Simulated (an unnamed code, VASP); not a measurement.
# CdO (Monteponite): VASP beside the unnamed code

Aim: how closely do two programs agree when they are given the same cell, functional and k mesh? The cell comes out of the VASP series on this material, whose earlier steps may have relaxed, scaled or displaced it; both programs get it as it stands.

Calculated with the unnamed code; plane waves, with VASP 6.6.1 beside it; relaxation of cell and atoms at PBEsol with D3(BJ).

### 1. The structure

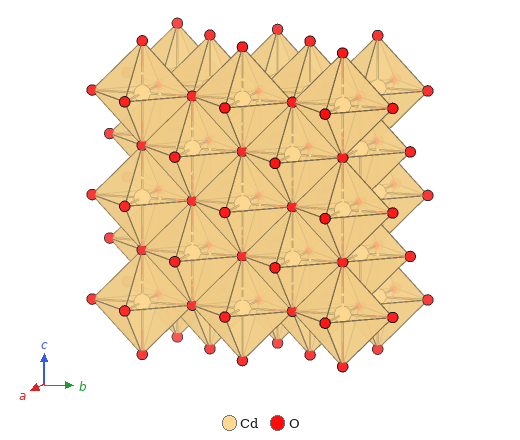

The cell as given, slightly off an axis (cadmium orange, oxygen red). 1×2×2 cells are drawn. This picture shows the conventional cell, with its axes. Some periodic images of atoms are drawn too.

### 2. VASP: relaxation of cell and atoms, PBEsol with D3(BJ)

The relaxed volume is the usual yardstick between codes: its relative difference is about their pressure difference at one cell divided by the bulk modulus.

Lines of VASP's logs that name or quote its potential files are left out.

File INCAR:

```
SYSTEM = CdO
PREC = Accurate
ENCUT = 520
EDIFF = 1E-06
NELM = 100
ISMEAR = 0
SIGMA = 0.05
LREAL = .FALSE.
ALGO = Normal
GGA = PS
IVDW = 12
NBANDS = 15
LORBIT = 11
LWAVE = .FALSE.
LCHARG = .FALSE.
KPAR = 4
IBRION = 2
NSW = 50
ISIF = 3
EDIFFG = -0.006
```

File POSCAR:

```
CdO
1.0
    0.0000000000      2.3363247435      2.3363247435
    2.3363247435      0.0000000000      2.3363247435
    2.3363247435      2.3363247435      0.0000000000
Cd O
1 1
Direct
    0.0000000000      0.0000000000      0.0000000000
    0.5000000000      0.5000000000      0.5000000000
```

File KPOINTS:

```
Automatic mesh
0
Gamma
12 12 12
0 0 0
```

PAW data sets: Cd and O (PBE family, release 64).

Run with:

```bash
mpirun -np 4 vasp_std
```

Numbers of over 12 decimals in the logs are rounded to 6 here.

What it wrote:

```text
[banner, memory and clock lines left out]
running    4 mpi-ranks, on    1 nodes
 distrk:  each k-point on    1 cores,    4 groups
 distr:  one band on    1 cores,    1 groups

 POSCAR found type information on POSCAR CdO
 POSCAR found :  2 types and       2 ions
|                                                                             |
|               ----> ADVICE to this user running VASP <----                  |
|                                                                             |
|     You enforced a specific xc type in the INCAR file but a different       |
|     [... a line on the potential file left out ...]
|     I HOPE YOU KNOW WHAT YOU ARE DOING!                                     |
|                                                                             |

 LDA part: xc-table for (Slater+PW92), standard interpolation
 POSCAR, INCAR and KPOINTS ok, starting setup
 FFT: planning ... GRIDC
 FFT: planning ... GRID_SOFT
 FFT: planning ... GRID
 WAVECAR not read
 entering main loop
       N       E                     dE             d eps       ncg     rms          rms(c)
DAV:   1     0.111517274371E+03    0.11152E+03   -0.10742E+04  2344   0.124E+03
DAV:   2    -0.679632516999E+01   -0.11831E+03   -0.10886E+03  2489   0.298E+02
DAV:   3    -0.100561236095E+02   -0.32598E+01   -0.32550E+01  2510   0.542E+01
DAV:   4    -0.100635843047E+02   -0.74607E-02   -0.74606E-02  2713   0.260E+00
DAV:   5    -0.100636047780E+02   -0.20473E-04   -0.20473E-04  2622   0.121E-01    0.102E+01
DAV:   6    -0.856008259324E+01    0.15035E+01   -0.43121E+00  2953   0.380E+01    0.929E+00
DAV:   7    -0.852202939401E+01    0.38053E-01   -0.59291E-01  2286   0.778E+00    0.493E+00
DAV:   8    -0.850164801614E+01    0.20381E-01   -0.10570E-01  2272   0.294E+00    0.655E-01
DAV:   9    -0.849763806741E+01    0.40099E-02   -0.82144E-03  2547   0.976E-01    0.125E-01
DAV:  10    -0.849762450154E+01    0.13566E-04   -0.95981E-04  2293   0.320E-01    0.472E-02
DAV:  11    -0.849764483381E+01   -0.20332E-04   -0.58548E-05  2559   0.801E-02    0.189E-02
DAV:  12    -0.849764102855E+01    0.38053E-05   -0.10920E-05  2342   0.416E-02    0.431E-03
DAV:  13    -0.849764095500E+01    0.73551E-07   -0.53816E-07  1290   0.777E-03
   1 F= -.90127341E+01 E0= -.90126914E+01  d E =-.901273E+01
 curvature:   0.00 expect dE= 0.000E+00 dE for cont linesearch  0.000E+00
 trial: gam= 0.00000 g(F)=  0.302E-59 g(S)=  0.169E-05 ort = 0.000E+00 (trialstep = 0.100E+01)
 search vector abs. value=  0.169E-05
 reached required accuracy - stopping structural energy minimisation
```

Parts of OUTCAR (step 2):

```text
ion  position               nearest neighbor table
   1  0.000  0.000  0.000-   2 2.34   2 2.34   2 2.34   2 2.34   2 2.34   2 2.34
   2  0.500  0.500  0.500-   1 2.34   1 2.34   1 2.34   1 2.34   1 2.34   1 2.34

  LATTYP: Found a face centered cubic cell.
 ALAT       =     4.6726494870

 Subroutine GETGRP returns: Found 48 space group operations
 (whereof 48 operations were pure point group operations)

The static configuration has the point symmetry O_h .

 Found     72 irreducible k-points:

   k-points           NKPTS =     72   k-points in BZ     NKDIM =     72   number of bands    NBANDS=     15

   dimension x,y,z NGX =    28 NGY =   28 NGZ =   28
   dimension x,y,z NGXF=    56 NGYF=   56 NGZF=   56

   ENCUT  =  520.0 eV  38.22 Ry    6.18 a.u.   6.14  6.14  6.14*2*pi/ulx,y,z

   NELECT =      18.0000    total number of electrons

 k-points in reciprocal lattice and weights: Automatic mesh
   0.00000000  0.00000000  0.00000000       0.001
   0.08333333  0.00000000  0.00000000       0.005
   0.16666667  0.00000000  0.00000000       0.005
   0.25000000  0.00000000  0.00000000       0.005
   0.33333333  0.00000000  0.00000000       0.005
   0.41666667  0.00000000  0.00000000       0.005
   0.50000000  0.00000000  0.00000000       0.002
   0.08333333  0.08333333  0.00000000       0.003
   0.16666667  0.08333333  0.00000000       0.014
[...]
-0.33333333  0.50000000  0.16666667       0.007
  -0.25000000  0.50000000  0.25000000       0.003

 average (electrostatic) potential at core
       1 -37.4276       2 -71.9070

 E-fermi :   2.0996

 k-point     1 :       0.0000    0.0000    0.0000
  band No.  band energies     occupation
    ...
      6      -4.3309      2.00000
      7       0.6207      2.00000
      8       0.6207      2.00000
      9       0.6207      2.00000
     10       1.5480      2.00000
     11      16.8363      0.00000
     12      19.0475      0.00000
     13      19.0475      0.00000
     14      19.0475      0.00000
     15      20.3502      0.00000

 k-point     2 :       0.0833    0.0000    0.0000
  band No.  band energies     occupation
    ...
      5      -4.3863      2.00000
      6      -4.3863      2.00000
      7      -0.0966      2.00000
      8       0.7262      2.00000
      9       0.7262      2.00000
     10       2.3655      0.00000
     11      15.9501      0.00000
     12      18.4652      0.00000
     13      18.4652      0.00000
     14      18.5207      0.00000
    ...

 k-point     3 :       0.1667    0.0000    0.0000
  band No.  band energies     occupation
    ...
      5      -4.4250      2.00000
      6      -4.4250      2.00000
      7      -0.9399      2.00000
      8       1.0033      2.00000
      9       1.0033      2.00000
     10       3.5225      0.00000
     11      14.0844      0.00000
     12      17.2359      0.00000
     13      17.2359      0.00000
     14      18.4761      0.00000
    ...

 Edisp (eV)   -0.51509

  Total      -0.00484    -0.00484    -0.00484     0.00000     0.00000    -0.00000
  in kB      -0.30385    -0.30385    -0.30385     0.00000     0.00000    -0.00000
  external pressure =       -0.30 kB  Pullay stress =        0.00 kB

  energy-cutoff  :      520.00
  volume of cell :       25.51
      direct lattice vectors                 reciprocal lattice vectors
     0.000000000  2.336324744  2.336324744    -0.214011345  0.214011345  0.214011345
     2.336324744  0.000000000  2.336324744     0.214011345 -0.214011345  0.214011345
     2.336324744  2.336324744  0.000000000     0.214011345  0.214011345 -0.214011345

 POSITION                                       TOTAL-FORCE (eV/Angst)
 -----------------------------------------------------------------------------------
      0.00000      0.00000      0.00000        -0.000000     -0.000000      0.000000
      2.33632      2.33632      2.33632         0.000000      0.000000     -0.000000
 -----------------------------------------------------------------------------------
    total drift:                                0.000000      0.000000      0.000000

  FREE ENERGIE OF THE ION-ELECTRON SYSTEM (eV)
  ---------------------------------------------------
  free  energy   TOTEN  =        -9.0127340504 eV

  energy  without entropy=       -9.0126487644  energy(sigma->0) =       -9.01269141

 reached required accuracy - stopping structural energy minimisation

 total charge
# of ion       s       p       d       tot
------------------------------------------
    1        0.342   0.270   9.651  10.264
    2        1.569   3.345   0.000   4.914
--------------------------------------------------
tot          1.912   3.616   9.651  15.178

[... 3 further parts left out ...]
```

CONTCAR:

```
CdO
   1.00000000000000
     0.0000000000000000    2.3363247435000001    2.3363247435000001
     2.3363247435000001    0.0000000000000000    2.3363247435000001
     2.3363247435000001    2.3363247435000001    0.0000000000000000
  Cd              O
     1     1
Direct
     0.0000000000000000    0.0000000000000000    0.0000000000000000
     0.5000000000000000    0.5000000000000000    0.5000000000000000
```

### 3. The unnamed code: relaxation of cell and atoms, PBEsol with D3(BJ)

The unnamed code runs on its default PAW (the set named soft_2) files.

The same cell, functional, mesh and smearing now go to the unnamed code, which takes its cutoff from its data sets.

File input.yaml:

```yaml
crystal:
  lattice:
    - [0.0, 2.3363247435, 2.3363247435]
    - [2.3363247435, 0.0, 2.3363247435]
    - [2.3363247435, 2.3363247435, 0.0]
  atoms:
    - { symbol: Cd, position: [0.0, 0.0, 0.0] }
    - { symbol: O, position: [0.5, 0.5, 0.5] }
hamiltonian:
  xc: pbesol
  pseudopotentials: { kind: paw }
  dispersion: d3bj
kpoints:
  mp_grid: { grid: [12, 12, 12] }
scf:
  occupations: { method: gaussian, width: 0.05 }
relax:
  f_tol: 0.01
  max_steps: 60
  cell: { stress_tol: 0.05 }
output:
  forces: true
  stress: true
```

Run with:

```bash
dft run input.yaml --threads 4 --pin off --max-ram 9216MiB --backend cpu --events-out ev --progress --plain --runs-dir out
```

What it wrote:

```text
Engine: dft, aarch64-unknown-linux-gnu
Pseudopotentials: kind: paw
Pseudopotential: Cd, paw, valence charge 20, recommended cutoff 420 eV (normal), Cd.paw
Pseudopotential: O, paw, valence charge 6, recommended cutoff 420 eV (normal), O.paw
Functional definition: PBEsol
  exchange = pbesol_x
  correlation = pbesol_c
Crystal: 2 atoms, lattice volume = 25.505 Å³
Basis set: ecut = 420 eV, 531 PW (Γ), exchange–correlation on 48×48×48 points (8 copies of the dense FFT grid, shifted against one another)
Bands: 17, of which v1, the nominal top of the filled ones, is band 13 counted from 1 (12 counted from 0)
Symmetry: 48 space group operations
Space group: Fm-3m (ITA 225), of the structure as read, at distance tolerance 2.9e-5 Å
k-points: 72 of 1728
Non-local potential: Cd, projectors of the file, l = 0: 3, l = 1: 2, l = 2: 2, l = 3: 1
Non-local potential: O, projectors of the file, l = 0: 2, l = 1: 2, l = 2: 1
PAW form: soft (Blöchl's): semilocal exchange-correlation on the pseudo side does not see the compensation charge
PAW frozen core: Cd, regenerated for the run's functional, and the local potential with it (the file was generated under x = pbe(κ = 0.804, μ = 0.219515), c = pbe(β = 0.066725))
PAW frozen core: O, regenerated for the run's functional, and the local potential with it (the file was generated under x = pbe(κ = 0.804, μ = 0.219515), c = pbe(β = 0.066725))
PAW one-centre angular grid: Cd, 590 points (default); XC on 64 Gauss nodes
PAW one-centre angular grid: O, 110 points (default); XC on 64 Gauss nodes
Initial density: superposition of atomic densities (neutral atoms: chi_scale 0, normalization atom), corrected by the library's trained network
Initial wavefunctions: pseudopotential atomic-orbital guess
Functional: x = pbesol(κ = 0.804, μ = 0.123457), c = pbesol(β = 0.046)
SCF iter   1: F=—  HF=-8745.012644 eV  |F-HF|=—  |Δ(HF+E_count)|=         —  Δρ=1.60e-2  dr2=5.53e-2  ethr=1.77e-3  ⟨swp⟩=5.1  Hψ=5452  notcnv=0
preconditioner: auto → none  [insulator: Δε(μ)=0.220 eV  Ē_g=15.371 eV  σ=0.050 eV  W_gap=0.91  n_scr=14 (ndim 8)  ℏωp=31.2 eV  f_vac=0.000  D(μ)=0.07/eV (n_scr^D=0)  ε∞_Penn≈5.1]
SCF iter   2: F=—  HF=-8744.999865 eV  |F-HF|=—  |Δ(HF+E_count)|=   1.28e-2  Δρ=5.14e-3  dr2=6.93e-3  ethr=2.13e-4  ⟨swp⟩=2.0  Hψ=2079  notcnv=0
SCF iter   3: F=—  HF=-8744.998335 eV  |F-HF|=—  |Δ(HF+E_count)|=   1.53e-3  Δρ=1.14e-3  dr2=2.18e-4  ethr=2.67e-5  ⟨swp⟩=2.0  Hψ=1587  notcnv=0
SCF iter   4: F=—  HF=-8744.998269 eV  |F-HF|=—  |Δ(HF+E_count)|=   6.64e-5  Δρ=3.26e-4  dr2=1.20e-5  ethr=8.40e-7  ⟨swp⟩=2.7  Hψ=2365  notcnv=0
SCF iter   5: F=—  HF=-8744.998247 eV  |F-HF|=—  |Δ(HF+E_count)|=   2.24e-5  Δρ=1.95e-5  dr2=5.32e-8  ethr=4.61e-8  ⟨swp⟩=1.8  Hψ=1673  notcnv=0
SCF iter   6: F=-8744.998247 eV  HF=-8744.998247 eV  |F-HF|=2.04e-10  |Δ(HF+E_count)|=   4.55e-9  Δρ=2.17e-6  dr2=4.70e-10  ethr=2.05e-10  ⟨swp⟩=2.0  Hψ=3733  notcnv=0
SCF 1 converged in 6 iterations: F = -8744.998247 eV  dr2 = 4.70e-10
  greatest PAW one-centre occupation: 1.000 electrons in one spin orbital (limit 2), on the Cd atom at site 0 (counted from 0), in its partial waves of l = 0
relax step   1: F+E_penalty+E_count = -8744.99824652 eV  Δ(F+E_penalty+E_count) = +0.000e0 eV  max|allowed force component| = 8.875e-30 eV/Å  Δτ_max = 0.0000 Å  P = -1.706 GPa  Ω = 25.505 Å³  (6 SCF iters, dr2 threshold 1.00e-7 eV, accepted)
[...]
relax step   2: F+E_penalty+E_count = -8745.00081289 eV  Δ(F+E_penalty+E_count) = -2.566e-3 eV  max|allowed force component| = 4.930e-30 eV/Å  Δτ_max = 0.0000 Å  P = +0.379 GPa  Ω = 25.167 Å³  energy of the carried Pulay correction = +1.138e-3 eV  (6 SCF iters, dr2 threshold 2.00e-7 eV, accepted)
[...]
relax step   3: F+E_penalty+E_count = -8745.00067769 eV  Δ(F+E_penalty+E_count) = +1.352e-4 eV  max|allowed force component| = 5.982e-30 eV/Å  Δτ_max = 0.0000 Å  P = -0.007 GPa  Ω = 25.228 Å³  energy of the carried Pulay correction = +9.322e-4 eV  (6 SCF iters, dr2 threshold 2.00e-7 eV, accepted)
[...]
relax step   4: F+E_penalty+E_count = -8744.99977232 eV  Δ(F+E_penalty+E_count) = +9.054e-4 eV  max|allowed force component| = 5.949e-30 eV/Å  Δτ_max = 0.0000 Å  P = -0.060 GPa  Ω = 25.228 Å³  stress off target by 5.95e-2 GPa  SCF on the basis re-selected at this cell (its energy is not comparable with the rows above)  (6 SCF iters)
[...]
relax step   5: F+E_penalty+E_count = -8744.99980592 eV  Δ(F+E_penalty+E_count) = -3.361e-5 eV  max|allowed force component| = 6.623e-30 eV/Å  Δτ_max = 0.0000 Å  P = -0.001 GPa  Ω = 25.218 Å³  energy of the carried Pulay correction = +3.183e-5 eV  (6 SCF iters, dr2 threshold 8.85e-9 eV, accepted)
[...]
relax step   6: F+E_penalty+E_count = -8744.99976799 eV  Δ(F+E_penalty+E_count) = +3.794e-5 eV  max|allowed force component| = 8.234e-30 eV/Å  Δτ_max = 0.0000 Å  P = -0.002 GPa  Ω = 25.218 Å³  stress off target by 1.89e-3 GPa  SCF on the basis re-selected at this cell (its energy is not comparable with the rows above)  (7 SCF iters)
basis re-selected at this cell: Δ(F+E_penalty+E_count) = +3.794e-5 eV, ΔP = -0.001 GPa vs the last step (what re-selecting the basis moved, of the pressure what is left beyond the Pulay correction that the steps carried, after the strain that the cell walked since its last selection, with what the two solves' SCF thresholds leave and, on support functions, any second-order correction that the steps lacked; it is no m [...]
SCF converged after 7 iterations
Free energy (F): -8744.999768 eV
Harris-Foulkes:  -8744.999768 eV  (|F-HF|=1.82e-12)
Internal energy: -8744.999684 eV  (E = F + TS)
E sigma→0 (E₀):  -8744.999726 eV
Entropy (-TS):   -0.000084 eV (-0.042 meV/atom)
Fermi energy:    13.168895 eV
--- Per-component energies (eV) ---
  E_band       = -341.301599
  E_kinetic    = 679.745965
  E_local      = -2983.325889  (includes V_loc(G=0)·N_el)
  E_nonlocal   = 87.333773
  E_hartree    = 1383.738451
  E_xc         = -248.131040
  E_vxc        = -314.344129  (∫ρ·V_xc dr)
  E_paw        = -4167.920519  (= ΣΔE_a)
  E_vpaw       = -578.190630  (= ΣTr[D̂ρ^β])
  E_aug_tail   = 0.002407  (compensation charges beyond the density's cutoff)
  E_ewald      = -3496.298713
  E_disp       = -0.521367  (pairwise vdW)
  E_core_change = 0.377248  (= ΣΔE_core)
  E_smearing   = -0.000084  (= −TS)
  E_closure    = 0.000000  (closes the sum)
  Σ components = -8744.999768   (vs F -8744.999768, Δ=0.00e0)
--- Forces (eV/Å), atoms counted from 1 ---
  atom   1  Cd    -0.00000000     0.00000000    -0.00000000
  atom   2  O      0.00000000    -0.00000000    -0.00000000
  max |Σ_I F_I| component: 1.72e-29 eV/Å
--- Stress (GPa, compression-positive) ---
       -0.001895      -0.000000       0.000000
       -0.000000      -0.001895      -0.000000
        0.000000      -0.000000      -0.001895
  P = ⅓ Tr σ = -0.0019 GPa (-0.019 kbar)
--- Relaxed structure (4 steps of the walk, 4 accepted, 2 SCFs on fresh bases) ---
  F+E_penalty+E_count = -8744.99976799 eV   max|allowed force component| = 8.234e-30 eV/Å   (the final SCF, on the basis selected at the relaxed cell)
  cell:  # Å, volume = 25.2182 Å³
    - [0, 2.327527, 2.327527]
    - [2.327527, 0, 2.327527]
    - [2.327527, 2.327527, 0]
  atoms:
    - { symbol: Cd, position: [0, 0, 0] }
    - { symbol: O, position: [0.5, 0.5, 0.5] }
```

Elapsed: 3.6 s, on 4 threads of Arm Neoverse V2, shared host; peak memory 0.31 GiB.

### 4. Side by side

Known differences besides the PAW data sets themselves: both relaxations stop at a tolerance, which leaves soft axes loose, and VASP keeps its plane-wave basis; the data sets hold 26 valence electrons in the unnamed code (default PAW (the set named soft_2) files) and 18 in VASP; the cutoff is 420 eV in the unnamed code and 520 eV in VASP; the unnamed code makes its cores anew for this functional, VASP keeps those of its PBE data sets; VASP leaves aspherical gradient terms in its spheres out (LASPH is not set), the unnamed code keeps them; the unnamed code adds a Pulay correction to the stress that steers its cell, VASP none. Total energies have different zeros and are not compared.

Compared:

```
                                         quantity  unnamed  VASP  difference
                                      volume (Å³)   25.22  25.51     -1.13 %
edge a after relaxation, in the typed setting (Å)   3.292  3.304     -0.38 %
```

The walks stopped with 0.00 GPa left in the unnamed code and -0.03 GPa in VASP; each walk ends within a tolerance, so the volume difference is uncertain by about these residues over the bulk modulus, most in soft cells.

### 5. Summary of results

```yaml
difference_in_volume_relaxation_of_cell_and_atoms_pbesol_with_d3_bj: -1.1 %
```

In words: The difference in volume is -1.1 % (relaxation of cell and atoms, PBEsol with D3(BJ)), within the 1.2 % picked in this series as the mark of a large difference, as far as the stopping tolerances let one tell. How closely two codes agree says nothing of how well the functional describes the real material.

[Lines on the potential files, build, host, timing and source positions are cut from VASP's logs without a mark.]

[Logs are printed without paths, hosts, clocks, repeated set-up lines and the standing remarks that a program may print on its own settings, such as how far it seeks lower states.]

[Hosts, paths, dates, database ids (printed as entryN), source tags and the programs' standing remarks are cut or masked in the printed files.]
